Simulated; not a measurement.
## Ta$_{8}$H$_{3}$C: single-point calculation

System: Ta$_{8}$H$_{3}$C (slab, 12 atoms in the cell).
Method: DFT, PBEsol, plane waves, PAW, no spin polarisation.

The structure derives from an entry of the Crystallography Open Database.

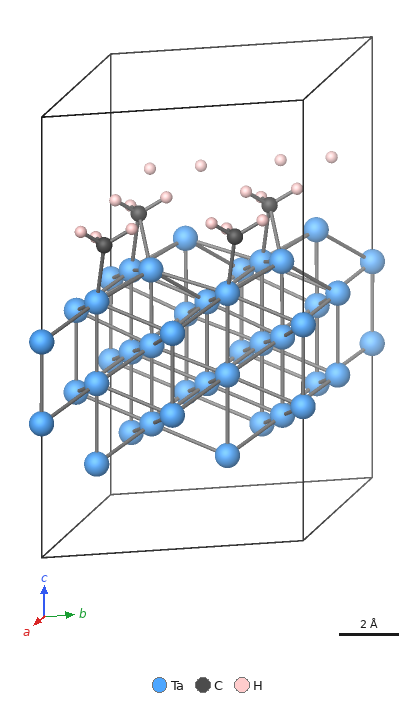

**Figure 1.** The input geometry (ball-and-stick view of the 2 × 2 repeat of the cell, with the vacuum cut short, seen slightly off an axis). An atom can appear more than once, as a periodic image.

## Results in brief

| quantity | value |
| --- | --- |
| outcome | converged |
| electrons treated | 111 |
| free energy | −78739.4548 eV |
| Fermi energy | 3.516 eV |
| gap on the k-point mesh | none (metallic) |
| largest force (length of the vector) | 2.201 eV/Å |
| hardware | 4 threads of Intel Xeon @ 2.50GHz (Skylake/Cascade Lake), 192 GiB of memory available, shared host |
| wall time | 17 s (CPU time 63 s) |
| peak memory | 1.3 GiB |

## Remarks

Settings chosen away from the usual ones: accuracy set to low. These settings are looser than, or depart from, a standard set-up, so the numbers are not reference values for this system. The input asks for low accuracy. Spin–orbit coupling is left out, which matters for Ta.

## The input
```yaml
crystal:
  lattice:
    - [4.6393552034, 0.0, 0.0]
    - [-2.3196776017, 4.0177994633, 0.0]
    - [0.0, 0.0, 26.0018328635]
  atoms:
    - { symbol: Ta, position: [0.6666666667, 0.3333333333, 0.3269000322] }
    - { symbol: Ta, position: [0.3333333333, 0.6666666667, 0.3633207115] }
    - { symbol: Ta, position: [0.0, 0.0, 0.3997413907] }
    - { symbol: Ta, position: [0.6666666667, 0.3333333333, 0.43616207] }
    - { symbol: Ta, position: [0.3341988205, 0.667242068, 0.4694784397] }
    - { symbol: Ta, position: [0.0050840349, 0.0028752279, 0.5109279662] }
    - { symbol: Ta, position: [0.666122094, 0.333364359, 0.5468052582] }
    - { symbol: Ta, position: [0.3027845258, 0.6517800386, 0.5709904385] }
    - { symbol: C, position: [-0.0915044083, 0.4548275542, 0.6327320385] }
    - { symbol: H, position: [-0.3747625907, 0.3153585244, 0.6331478127] }
    - { symbol: H, position: [-0.0274516625, 0.2925593521, 0.6554954045] }
    - { symbol: H, position: [-0.024011473, 0.6834073953, 0.6551266023] }
basis:
  ecutwfc: 420
kpoints:
  mp_grid: { grid: [6, 6, 1] }
hamiltonian:
  xc: pbesol
scf:
  occupations: { method: gaussian, width: 0.1 }
output:
  forces: true
  eigenvalues: true
efield:
  axis: 3
  dipole_correction: true
  ramp_width: 0.04
accuracy: low
```

Launch command:
```bash
dft run input.yaml --threads 4 --pin off --max-ram 10240MiB --backend cpu --events-out ev --progress --plain --runs-dir out
```

## The program's output
```
Engine: dft, x86_64-unknown-linux-gnu
Pseudopotentials: kind: paw
Pseudopotential: Ta, paw, valence charge 13, recommended cutoff 420 eV (normal), Ta.paw
Pseudopotential: C, paw, valence charge 4, recommended cutoff 420 eV (normal), C.paw
Pseudopotential: H, paw, valence charge 1, recommended cutoff 420 eV (normal), H.paw
Functional definition: PBEsol
  exchange = pbesol_x
  correlation = pbesol_c
Crystal: 12 atoms, lattice volume = 484.674 Å³
Basis set: ecut = 420 eV, 9477 PW (Γ), exchange–correlation on 64×64×360 points (8 copies of the dense FFT grid, shifted against one another)
Bands: 68, of which v1, the nominal top of the filled ones, is band 56 counted from 1 (55 counted from 0)
Symmetry: 1 space group operations
Space group: P1 (ITA 1), of the structure as read, at distance tolerance 7.9e-5 Å
k-points: 20 of 36 (time reversal used)
Non-local potential: Ta, projectors of the file, l = 0: 3, l = 1: 2, l = 2: 2, l = 3: 1
Non-local potential: C, projectors of the file, l = 0: 2, l = 1: 2, l = 2: 1
Non-local potential: H, projectors of the file, l = 0: 2, l = 1: 1
PAW form: soft (Blöchl's): semilocal exchange-correlation on the pseudo side does not see the compensation charge
PAW frozen core: Ta, regenerated for the run's functional, and the local potential with it (the file was generated under x = pbe(κ = 0.804, μ = 0.2195149727645171), c = pbe(β = 0.06672455060314922))
PAW frozen core: C, regenerated for the run's functional, and the local potential with it (the file was generated under x = pbe(κ = 0.804, μ = 0.2195149727645171), c = pbe(β = 0.06672455060314922))
PAW one-centre angular grid: Ta, 590 points (default); XC on 64 Gauss nodes
PAW one-centre angular grid: C, 110 points (default); XC on 64 Gauss nodes
PAW one-centre angular grid: H, 110 points (default); XC on 64 Gauss nodes
Initial density: superposition of atomic densities (neutral atoms: chi_scale 0, normalization atom), corrected by the library's trained network
Initial wavefunctions: pseudopotential atomic-orbital guess
Functional: x = pbesol(κ = 0.804, μ = 0.12345679012345678), c = pbesol(β = 0.046)
SCF iter   1: F=—  HF=-78739.620888 eV  |F-HF|=—  |Δ(HF+E_count)|=         —  Δρ=7.55e-3  dr2=8.31e0  ethr=1.77e-3  p=0.096 e·Å  D=3.59e-2 V/Å  ΔV_dip=-0.93 eV  dr2_dipole=3.23e0  V_vac-E_F(+/−)=3.23/4.17 eV  ⟨swp⟩=9.6  Hψ=6255  notcnv=0
efield: sawtooth ramp at fractional position 0.9712 (placed from the atoms, in the widest stretch of the axis that holds none; the zero of the levels goes with the place), width 0.0400; the density the first Hamiltonian is built on has a dipole p = 0.096 e·Å; the dipole correction subtracts the counter field D = 3.59e-2 V/Å, which shifts the + side's vacuum level by -0.93 eV against the − side's; the planar-averaged density in the ramp window peaks in size at 1.3e-5 e/Å³
preconditioner: auto → LDOS  [metal: Δε(μ)=0.059 eV  Ē_g=4.669 eV  σ=0.100 eV  W_gap=0.32  n_scr=94 (ndim 8)  ℏωp=11.6 eV  f_vac=0.577  D(μ)=9.29/eV (n_scr^D=68)  β→1.0]
SCF iter   2: F=—  HF=-78739.476210 eV  |F-HF|=—  |Δ(HF+E_count)|=   1.45e-1  Δρ=3.47e-3  dr2=7.68e-1  ethr=1.77e-3  p=0.002 e·Å  D=6.11e-4 V/Å  ΔV_dip=-0.02 eV  dr2_dipole=2.65e-1  V_vac-E_F(+/−)=3.40/3.41 eV  ⟨swp⟩=3.1  Hψ=1848  notcnv=0  defer=64
SCF iter   3: F=—  HF=-78739.457964 eV  |F-HF|=—  |Δ(HF+E_count)|=   1.82e-2  Δρ=8.51e-4  dr2=2.36e-2  ethr=6.92e-4  p=0.018 e·Å  D=6.73e-3 V/Å  ΔV_dip=-0.18 eV  dr2_dipole=8.56e-3  V_vac-E_F(+/−)=3.37/3.55 eV  ⟨swp⟩=2.1  Hψ=1381  notcnv=0  defer=68
SCF iter   4: F=—  HF=-78739.454651 eV  |F-HF|=—  |Δ(HF+E_count)|=   3.31e-3  Δρ=2.95e-4  dr2=7.23e-4  ethr=2.12e-5  p=0.014 e·Å  D=5.12e-3 V/Å  ΔV_dip=-0.13 eV  dr2_dipole=5.50e-9  V_vac-E_F(+/−)=3.34/3.47 eV  ⟨swp⟩=2.0  Hψ=1939  notcnv=0  defer=60
SCF iter   5: F=—  HF=-78739.454588 eV  |F-HF|=—  |Δ(HF+E_count)|=   6.28e-5  Δρ=9.33e-5  dr2=2.14e-4  ethr=6.52e-7  p=0.010 e·Å  D=3.84e-3 V/Å  ΔV_dip=-0.10 eV  dr2_dipole=2.82e-5  V_vac-E_F(+/−)=3.36/3.46 eV  ⟨swp⟩=2.8  Hψ=2304  notcnv=0  defer=60
SCF iter   6: F=—  HF=-78739.454605 eV  |F-HF|=—  |Δ(HF+E_count)|=   1.68e-5  Δρ=2.88e-5  dr2=1.89e-5  ethr=1.93e-7  p=0.009 e·Å  D=3.52e-3 V/Å  ΔV_dip=-0.09 eV  dr2_dipole=1.42e-6  V_vac-E_F(+/−)=3.36/3.45 eV  ⟨swp⟩=2.0  Hψ=1675  notcnv=0  defer=60
SCF iter   7: F=—  HF=-78739.454841 eV  |F-HF|=—  |Δ(HF+E_count)|=   2.36e-4  Δρ=9.75e-6  dr2=1.20e-6  ethr=1.70e-8  p=0.009 e·Å  D=3.31e-3 V/Å  ΔV_dip=-0.09 eV  dr2_dipole=1.15e-9  V_vac-E_F(+/−)=3.35/3.44 eV  ⟨swp⟩=2.0  Hψ=1699  notcnv=0  defer=58
SCF iter   8: F=-78739.454841 eV  HF=-78739.454841 eV  |F-HF|=9.99e-8  |Δ(HF+E_count)|=   4.36e-7  Δρ=2.77e-6  dr2=7.05e-8  ethr=9.01e-11  p=0.009 e·Å  D=3.25e-3 V/Å  ΔV_dip=-0.08 eV  dr2_dipole=5.39e-9  V_vac-E_F(+/−)=3.35/3.44 eV  ⟨swp⟩=18.4  Hψ=7158  notcnv=0
SCF 1 converged in 8 iterations: F = -78739.454841 eV  dr2 = 7.05e-8
  greatest PAW one-centre occupation: 1.000 electrons in one spin orbital (limit 2), on the Ta atom at site 1 (counted from 0), in its partial waves of l = 0
```

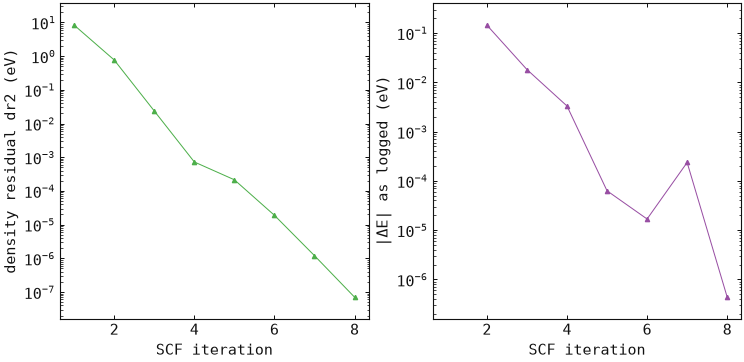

**Figure 2.** Convergence of the self-consistent field: density residual dr2 and size of the energy change against the SCF iteration. The residual falls at every step.

```
SCF converged after 8 iterations
Free energy (F): -78739.454841 eV
Harris-Foulkes:  -78739.454841 eV  (|F-HF|=9.99e-8)
Internal energy: -78739.398257 eV  (E = F + TS)
E sigma→0 (E₀):  -78739.426549 eV
Entropy (-TS):   -0.056585 eV (-4.715 meV/atom)
Fermi energy:    3.515582 eV
Dipole field:    D = 0.003190 V/Å  (p = 0.008544 e·Å, saw-weighted, corrected)
Work function:   Φ+ = 3.3550 eV   Φ− = 3.4379 eV
Levels:          The Fermi level and band energies are counted from a zero that moves with the ramp; work functions are not
--- Per-component energies (eV) ---
  E_band       = -2443.769173
  E_kinetic    = 3052.460420
  E_local      = -125327.489470  (includes V_loc(G=0)·N_el)
  E_nonlocal   = 175.664150
  E_hartree    = 61149.511778
  E_xc         = -1802.457951
  E_vxc        = -1714.305535  (∫ρ·V_xc dr)
  E_paw        = -66277.097041  (= ΣΔE_a)
  E_vpaw       = -929.347022  (= ΣTr[D̂ρ^β])
  E_aug_tail   = -0.002717  (compensation charges beyond the density's cutoff)
  E_efield     = 0.000014  (sawtooth field / dipole correction)
  E_vefield    = 0.243204  (∫n·V_field dr)
  E_ewald      = 50288.282289
  E_core_change = 1.730272  (= ΣΔE_core)
  E_smearing   = -0.056585  (= −TS)
  E_closure    = -0.000000  (closes the sum)
  Σ components = -78739.454841   (vs F -78739.454841, Δ=0.00e0)
--- Forces (eV/Å), atoms counted from 1 ---
  atom   1  Ta    -0.06527865    -0.03735632     2.19959596
  atom   2  Ta     0.03465861     0.02060834    -0.03798231
  atom   3  Ta    -0.09620817    -0.05657033    -1.27338105
  atom   4  Ta     0.12761774     0.07989395    -0.88433110
  atom   5  Ta    -0.00364283    -0.00073786     0.00437647
  atom   6  Ta     0.00107813    -0.00358059    -0.01113946
  atom   7  Ta     0.00076334     0.00002057     0.00841042
  atom   8  Ta     0.00655587    -0.00697015    -0.00457447
  atom   9  C     -0.02722952    -0.00690742     0.00828658
  atom  10  H      0.02175754     0.01112009    -0.00092782
  atom  11  H     -0.00632040     0.01353102    -0.00832282
  atom  12  H      0.00623545    -0.01305931     0.00002357
  max |Σ_I F_I| component: 3.40e-5 eV/Å
--- Band table (eV; the first three rows and the last of 20) ---
  k-point 0: bands = ["-64.3144", "-63.9153", "-63.7625", "-63.7277", "-63.4847", "-63.4537", "-63.3723", "-63.2377", "-31.0062", "-30.8219", "-30.8075", "-30.7934", "-30.7411", "-30.5788", "-30.4883", "-30.4863", "-30.4607", "-30.4470", "-30.4006", "-30.2739", "-30.1970", "-30.1524", "-30.1352", "-30.1012", "-29.8447", "-29.8066", "-29.7914", "-29.7425", "-29.6363", "-29.5613", "-29.5047", "-29.5027", "-9.9236", "-3.8814", "-2.9697", "-2.5852", "-2.1713", "-0.6150", "-0.0296", "-0.0234", "0.5223", "1.1903", "1.4746", "1.6117", "1.7957", "1.9926", "1.9939", "2.0853", "2.2387", "2.2621", "2.5731", "2.6730", "2.9575", "2.9652", "3.3042", "3.3234", "3.6054", "3.7202", "3.8143", "4.4458", "4.7708", "5.4569", "5.8594", "5.9251", "5.9674", "6.3625", "6.8614", "7.1705"]
  k-point 1: bands = ["-64.3140", "-63.9127", "-63.7602", "-63.7267", "-63.4879", "-63.4554", "-63.3700", "-63.2417", "-31.0151", "-30.8620", "-30.8268", "-30.7991", "-30.7573", "-30.6240", "-30.5134", "-30.4997", "-30.4658", "-30.4033", "-30.3467", "-30.2419", "-30.2082", "-30.1280", "-30.0993", "-30.0220", "-29.8576", "-29.8191", "-29.7896", "-29.7428", "-29.6465", "-29.5718", "-29.5368", "-29.5021", "-9.8918", "-3.5207", "-2.9799", "-2.7053", "-1.9233", "-0.5501", "0.0634", "0.1621", "0.5304", "0.7862", "1.2372", "1.3329", "1.5829", "1.7494", "1.8917", "2.1306", "2.3462", "2.5271", "2.6482", "2.7831", "3.1240", "3.2286", "3.4048", "3.4615", "3.7382", "3.8485", "4.1022", "4.5950", "4.8796", "5.3556", "5.6501", "5.8097", "5.8443", "6.3214", "6.7024", "6.8173"]
  k-point 2: bands = ["-64.3131", "-63.9077", "-63.7557", "-63.7245", "-63.4945", "-63.4590", "-63.3648", "-63.2503", "-31.0353", "-30.9194", "-30.8669", "-30.8112", "-30.7847", "-30.6208", "-30.5494", "-30.5373", "-30.4450", "-30.3934", "-30.2997", "-30.1827", "-30.1450", "-30.1098", "-30.0251", "-29.9607", "-29.8863", "-29.8493", "-29.7800", "-29.7678", "-29.6577", "-29.6226", "-29.5225", "-29.4995", "-9.8270", "-3.2211", "-2.8858", "-2.3616", "-1.2886", "-0.4727", "-0.0378", "0.1424", "0.4116", "0.6859", "0.8497", "1.1658", "1.6785", "1.8315", "1.9402", "2.0988", "2.3451", "2.4110", "2.5811", "2.7933", "3.1070", "3.3621", "3.5471", "3.7670", "3.8674", "4.0649", "4.1620", "4.6084", "4.8136", "5.1961", "5.4366", "5.5556", "5.9191", "6.0259", "6.3916", "6.5339"]
  k-point 19: bands = ["-64.3127", "-63.9052", "-63.7534", "-63.7232", "-63.4980", "-63.4607", "-63.3619", "-63.2549", "-31.0463", "-30.9426", "-30.8858", "-30.8338", "-30.7791", "-30.6187", "-30.5531", "-30.5077", "-30.4361", "-30.4083", "-30.2823", "-30.1890", "-30.1310", "-30.1144", "-29.9916", "-29.9609", "-29.8816", "-29.8351", "-29.8031", "-29.7683", "-29.6624", "-29.6323", "-29.5073", "-29.4976", "-9.7940", "-3.3048", "-2.9277", "-1.1484", "-0.9069", "-0.8255", "-0.4253", "-0.3597", "0.3469", "0.9024", "1.0618", "1.5313", "1.7795", "1.9409", "2.0448", "2.1283", "2.3606", "2.3958", "2.6230", "2.6531", "2.8320", "2.8765", "3.2274", "3.2943", "3.9001", "4.0185", "4.2849", "4.5381", "4.8024", "5.0644", "5.4697", "5.7622", "6.0092", "6.2347", "6.4250", "6.7241"]
```
